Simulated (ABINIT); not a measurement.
**CaPd$_{2}$As$_{2}$: positron calculation (part 1 of 2)**

System: CaPd$_{2}$As$_{2}$ (I4/mmm, 5 atoms in the cell).
Method: Kohn-Sham DFT of a periodic cell, PBEsol, JTH PAW PBE v2.0, no spin polarisation (ABINIT 10.8.3).

The structure derives from a Materials Project entry.

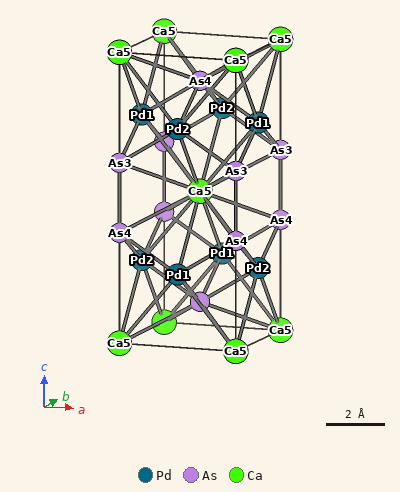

**Figure 1.** The input geometry (ball-and-stick view of the cell 2 times as large as that of the calculation, set on its symmetry axes, seen slightly off an axis; atoms are numbered from 1 in the order of the input). An atom can appear more than once, as a periodic image.

Results in brief

- outcome: converged
- space group (tolerance 0.01 Å): I4/mmm (139)
- electrons treated: 76
- free energy: −14215.4635 eV
- positron lifetime (one of the program's estimates): 173.4 ps
- Fermi energy: 8.535 eV
- gap on the k-point mesh: none (metallic)
- pressure: −3.37 GPa
- largest force (length of the vector): 0.214 eV/Å
- hardware: 1 thread of Arm Neoverse V1, 112 GiB of memory available, shared host
- wall time: 6.5 min
- peak memory: 0.23 GiB

Notes

Points of doubt noted for this run: cutoff too low for stress; PAW basis incomplete for positron.

Input
```
# Datasets
ndtset 2

# Pseudopotentials
pp_dirpath "./"
pseudos "Pd.GGA_PBE-JTH.xml, As.GGA_PBE-JTH.xml, Ca.GGA_PBE-JTH.xml"

# Structure
acell 3*1.0
rprim
    -4.0721617352     4.0721617352     9.6628547247
     4.0721617352    -4.0721617352     9.6628547247
     4.0721617352     4.0721617352    -9.6628547247
ntypat 3
znucl 46 33 20
natom 5
typat 1 1 2 2 3
xred
            1/4            3/4            1/2
            3/4            1/4            1/2
   0.6202526800   0.6202526800            0.0
   0.3797473200   0.3797473200            0.0
            0.0            0.0            0.0

# Plane-wave basis
ecut 16.0
pawecutdg 32.0

# Exchange and correlation
ixc -116133

# SCF cycle
nstep 80

# Output
iomode 3
prteig 0
prtebands 0
prtwf 0

# Dataset 1: electrons
kptopt1 1
ngkpt1 6 6 6
nshiftk1 1
shiftk1 0.0 0.0 0.0
nband1 46
occopt1 3
tsmear1 0.2 eV
tolvrs1 1.0e-10
prtden1 1

# Dataset 2: positron in the electrons' density
positron2 1
ixcpositron2 31
getden2 1
kptopt2 0
nkpt2 1
kpt2 0.0 0.0 0.0
nband2 1
occopt2 2
occ2 1.0
posocc2 1.0
toldfe2 1.0e-7
nline2 10
nnsclo2 2
optforces2 0
optstress2 0
prtden2 0
```

Command:
```bash
abinit run.abi > log 2>&1
```

What the program printed
```
.Version 10.8.3 of ABINIT
 DATASET    1 : space group I4/m m m (#139); Bravais tI (body-center tetrag.)
================================================================================
 Values of the parameters that define the memory need for DATASET  1.
     intxc =       0    ionmov =       0      iscf =      17    lmnmax =      18
     lnmax =       6     mgfft =      45  mpssoang =       3    mqgrid =    3001
     natom =       5  nloc_mem =       2    nspden =       1   nspinor =       1
    nsppol =       1      nsym =      16    n1xccc =       1    ntypat =       3
    occopt =       3   xclevel =       2
       mpw =        1985          nfft =       91125          nkpt =          30
 PAW method is used; the additional fine FFT grid is defined by:
   mgfftf=        60    nfftf =    216000
================================================================================
================================================================================

 DATASET    2 : space group I4/m m m (#139); Bravais tI (body-center tetrag.)
================================================================================
 Values of the parameters that define the memory need for DATASET  2.
     intxc =       0    ionmov =       0      iscf =      17    lmnmax =      18
     lnmax =       6     mgfft =      45  mpssoang =       3    mqgrid =    3001
     natom =       5  nloc_mem =       2    nspden =       1   nspinor =       1
    nsppol =       1      nsym =      16    n1xccc =       1    ntypat =       3
    occopt =       2   xclevel =       2
       mpw =         997          nfft =       91125          nkpt =           1
 PAW method is used; the additional fine FFT grid is defined by:
   mgfftf=        60    nfftf =    216000
================================================================================
================================================================================

--------------------------------------------------------------------------------
------------- Echo of variables that govern the present computation ------------
--------------------------------------------------------------------------------
 -outvars: echo values of preprocessed input variables --------
            acell      1.0000000000E+00  1.0000000000E+00  1.0000000000E+00 Bohr
              amu      1.06420000E+02  7.49215900E+01  4.00780000E+01
             ecut      1.60000000E+01 Hartree
           getden1          0
           getden2          1
              ixc     -116133
      ixcpositron1          1
      ixcpositron2         31
           jdtset        1    2
           kptopt1          1
           kptopt2          0
         kptrlatt        6    0    0      0    6    0      0    0    6
          kptrlen1     4.88659408E+01
          kptrlen2     3.00000000E+01
            natom           5
            nband1         46
            nband2          1
           ndtset           2
            ngfft          45      45      45
          ngfftdg          60      60      60
             nkpt1         30
             nkpt2          1
            nline1          4
            nline2         10
           nnsclo1          0
           nnsclo2          2
            nstep          80
             nsym          16
           ntypat           3
           occopt1          3
           occopt2          2
        optforces1          2
        optforces2          0
        optstress1          1
        optstress2          0
        pawecutdg      3.20000000E+01 Hartree
         positron1          0
         positron2          1
           prtden1          1
           prtden2          0
        prtebands           0
           prteig           0
            prtwf           0
            rprim     -4.0721617352E+00  4.0721617352E+00  9.6628547247E+00
                       4.0721617352E+00 -4.0721617352E+00  9.6628547247E+00
                       4.0721617352E+00  4.0721617352E+00 -9.6628547247E+00
           shiftk1     0.00000000E+00  0.00000000E+00  0.00000000E+00
           shiftk2     5.00000000E-01  5.00000000E-01  5.00000000E-01
          spgroup         139
           toldfe1     0.00000000E+00 Hartree
           toldfe2     1.00000000E-07 Hartree
           tolvrs1     1.00000000E-10
           tolvrs2     0.00000000E+00
           tsmear1     7.34986444E-03 Hartree
           tsmear2     1.00000000E-02 Hartree
            typat      1  1  2  2  3
           useylm           1
           xangst      2.1548951879E+00  2.3500188930E-16  2.5566812546E+00
                       0.0000000000E+00  2.1548951879E+00  2.5566812546E+00
                       4.8101183241E-17 -6.6738452320E-17  6.3431536002E+00
                      -6.3125115970E-17  5.1714519591E-17  3.8835714180E+00
                       0.0000000000E+00  0.0000000000E+00  0.0000000000E+00
            xcart      4.0721617352E+00  4.4408920985E-16  4.8314273624E+00
                       0.0000000000E+00  4.0721617352E+00  4.8314273624E+00
                       9.0898062658E-17 -1.2611739695E-16  1.1986823079E+01
                      -1.1928918085E-16  9.7726278760E-17  7.3388863705E+00
                       0.0000000000E+00  0.0000000000E+00  0.0000000000E+00
             xred      2.5000000000E-01  7.5000000000E-01  5.0000000000E-01
                       7.5000000000E-01  2.5000000000E-01  5.0000000000E-01
                       6.2025268000E-01  6.2025268000E-01 -4.3244026863E-18
                       3.7974732000E-01  3.7974732000E-01 -2.6475989281E-18
                       0.0000000000E+00  0.0000000000E+00  0.0000000000E+00
            znucl       46.00000   33.00000   20.00000

================================================================================

 chkinp: Checking input parameters for consistency, jdtset=   1.

 chkinp: Checking input parameters for consistency, jdtset=   2.

================================================================================
== DATASET  1 ==================================================================

--- !DatasetInfo
iteration_state: {dtset: 1, }
dimensions: {natom: 5, nkpt: 30, mband: 46, nsppol: 1, nspinor: 1, nspden: 1, mpw: 1985, }
cutoff_energies: {ecut:  16.0, pawecutdg:  32.0, }
electrons: {nelect:   7.60000000E+01, charge:   0.00000000E+00, occopt:   3.00000000E+00, tsmear:   7.34986444E-03, }
meta: {optdriver: 0, ionmov: 0, optcell: 0, iscf: 17, paral_kgb: 0, }
...

 Real(R)+Recip(G) space primitive vectors, cartesian coordinates (Bohr,Bohr^-1):
 R(1)= -4.0721617  4.0721617  9.6628547  G(1)=  0.0000000  0.1227849  0.0517445
 R(2)=  4.0721617 -4.0721617  9.6628547  G(2)=  0.1227849  0.0000000  0.0517445
 R(3)=  4.0721617  4.0721617 -9.6628547  G(3)=  0.1227849  0.1227849  0.0000000
 Unit cell volume ucvol=  6.4093720E+02 bohr^3
 Angles (23,13,12)=  1.37552848E+02  1.37552848E+02  6.15885273E+01 degrees

 Coarse grid specifications (used for wave-functions):

 getcut: wavevector=  0.0000  0.0000  0.0000  ngfft=  45  45  45
         ecut(hartree)=     16.000   => boxcut(ratio)=   2.17294

 Fine grid specifications (used for densities):

 getcut: wavevector=  0.0000  0.0000  0.0000  ngfft=  60  60  60
         ecut(hartree)=     32.000   => boxcut(ratio)=   2.09473

--- Pseudopotential description ------------------------------------------------
- pspini: atom type   1  psp file is ./Pd.GGA_PBE-JTH.xml
 Pseudopotential format is: paw10
 basis_size (lnmax)=  6 (lmn_size= 18), orbitals=   0   0   1   1   2   2
 Spheres core radius: rc_sph= 2.51164926
 Shapefunction is SIN type: shapef(r)=[sin(pi*r/rshp)/(pi*r/rshp)]**2
 Radius for shape functions =  2.51164926
 Compensation charge density is not taken into account in XC energy/potential

- pspini: atom type   2  psp file is ./As.GGA_PBE-JTH.xml
 Pseudopotential format is: paw10
 basis_size (lnmax)=  6 (lmn_size= 18), orbitals=   0   0   1   1   2   2
 Spheres core radius: rc_sph= 2.10391912
 Shapefunction is BESSEL type: shapef(r,l)=aa(1,l)*jl(q(1,l)*r)+aa(2,l)*jl(q(2,l)*r)
 Radius for shape functions =  1.70360438
 Compensation charge density is not taken into account in XC energy/potential

- pspini: atom type   3  psp file is ./Ca.GGA_PBE-JTH.xml
 Pseudopotential format is: paw10
 basis_size (lnmax)=  6 (lmn_size= 18), orbitals=   0   0   1   1   2   2
 Spheres core radius: rc_sph= 1.91415326
 Shapefunction is SIN type: shapef(r)=[sin(pi*r/rshp)/(pi*r/rshp)]**2
 Radius for shape functions =  1.70813664
 Compensation charge density is not taken into account in XC energy/potential

   1.17167171E+04                                ecore*ucvol(ha*bohr**3)
--------------------------------------------------------------------------------

================================================================================

--- !BeginCycle
iteration_state: {dtset: 1, }
solver: {iscf: 17, nstep: 80, nline: 4, wfoptalg: 10, }
tolerances: {tolvrs: 1.00E-10, }
...

     iter   Etot(hartree)      deltaE(h)  residm     nres2
 ETOT  1  -499.48904758783    -4.995E+02 6.202E+01 7.034E+02
 ETOT  2  -525.82657461202    -2.634E+01 1.965E-01 6.572E+02
 ETOT  3  -522.96973255424     2.857E+00 2.579E-01 1.969E+02
 ETOT  4  -522.46588822759     5.038E-01 8.604E-02 4.231E+01
 ETOT  5  -522.53124209009    -6.535E-02 6.036E-02 3.219E+01
 ETOT  6  -522.52748900412     3.753E-03 5.128E-02 3.049E+01
 ETOT  7  -522.51392844204     1.356E-02 6.790E-03 2.850E+01
 ETOT  8  -522.41280615849     1.011E-01 1.190E-02 8.281E+00
 ETOT  9  -522.41271063158     9.553E-05 1.284E-02 4.123E+00
 ETOT 10  -522.41060509559     2.106E-03 8.413E-03 3.701E+00
 ETOT 11  -522.40893637792     1.669E-03 2.756E-03 4.155E-01
 ETOT 12  -522.40909587030    -1.595E-04 9.929E-04 1.383E-01
 ETOT 13  -522.40882610560     2.698E-04 5.091E-04 8.921E-02
 ETOT 14  -522.40862138253     2.047E-04 4.275E-04 1.388E-02
 ETOT 15  -522.40864922023    -2.784E-05 3.196E-04 1.480E-03
 ETOT 16  -522.40864560046     3.620E-06 2.305E-04 2.272E-04
 ETOT 17  -522.40864617011    -5.697E-07 1.893E-04 3.755E-05
 ETOT 18  -522.40864619740    -2.729E-08 1.233E-04 1.308E-05
 ETOT 19  -522.40864620109    -3.688E-09 1.052E-04 9.179E-07
 ETOT 20  -522.40864620566    -4.571E-09 6.494E-05 1.495E-07
 ETOT 21  -522.40864620564     2.001E-11 5.703E-05 1.228E-08
 ETOT 22  -522.40864620578    -1.395E-10 3.403E-05 8.817E-09
 ETOT 23  -522.40864620581    -3.149E-11 3.053E-05 1.219E-09
 ETOT 24  -522.40864620579     1.910E-11 1.780E-05 2.689E-10
 ETOT 25  -522.40864620579    -2.956E-12 1.624E-05 2.651E-11

 At SCF step   25       nres2   =  2.65E-11 < tolvrs=  1.00E-10 =>converged.

 Cartesian components of stress tensor (hartree/bohr^3)
  sigma(1 1)=  1.24688561E-04  sigma(3 2)=  0.00000000E+00
  sigma(2 2)=  1.24688561E-04  sigma(3 1)=  0.00000000E+00
  sigma(3 3)=  9.44609949E-05  sigma(2 1)=  0.00000000E+00

--- !ResultsGS
iteration_state: {dtset: 1, }
comment   : Summary of ground state results
lattice_vectors:
- [ -4.0721617,   4.0721617,   9.6628547, ]
- [  4.0721617,  -4.0721617,   9.6628547, ]
- [  4.0721617,   4.0721617,  -9.6628547, ]
lattice_lengths: [  11.24881,   11.24881,   11.24881, ]
lattice_angles: [137.553, 137.553,  61.589, ] # degrees, (23, 13, 12)
lattice_volume:   6.4093720E+02
convergence: {deltae: -2.956E-12, res2:  2.651E-11, residm:  1.624E-05, diffor: null, }
etotal    :  -5.22408646E+02
entropy   :   0.00000000E+00
fermie    :   3.13637941E-01
cartesian_stress_tensor: # hartree/bohr^3
- [  1.24688561E-04,   0.00000000E+00,   0.00000000E+00, ]
- [  0.00000000E+00,   1.24688561E-04,   0.00000000E+00, ]
- [  0.00000000E+00,   0.00000000E+00,   9.44609949E-05, ]
pressure_GPa:  -3.3720E+00
xred      :
- [  2.5000E-01,   7.5000E-01,   5.0000E-01, Pd]
- [  7.5000E-01,   2.5000E-01,   5.0000E-01, Pd]
- [  6.2025E-01,   6.2025E-01,  -4.3244E-18, As]
- [  3.7975E-01,   3.7975E-01,  -2.6476E-18, As]
- [  0.0000E+00,   0.0000E+00,   0.0000E+00, Ca]
cartesian_forces: # hartree/bohr
- [ -3.43870636E-19,   3.07405905E-21,   4.89830963E-31, ]
- [ -3.43870636E-19,   3.07405905E-21,   1.46949289E-30, ]
- [  1.15284866E-18,  -2.34930116E-19,   4.16990261E-03, ]
- [ -1.21236756E-19,   2.25707939E-19,  -4.16990261E-03, ]
- [ -3.43870636E-19,   3.07405904E-21,  -0.00000000E+00, ]
force_length_stats: {min:   3.43884376E-19, max:   4.16990261E-03, mean:   1.66796104E-03, }
...

 Integrated electronic density in atomic spheres:
 ------------------------------------------------
 Atom  Sphere_radius  Integrated_density
    1        2.51165         16.98189841
    2        2.51165         16.98189841
    3        2.10392         12.64463980
    4        2.10392         12.64463980
    5        1.91415          7.40634393

================================================================================

 ----iterations are completed or convergence reached----
```
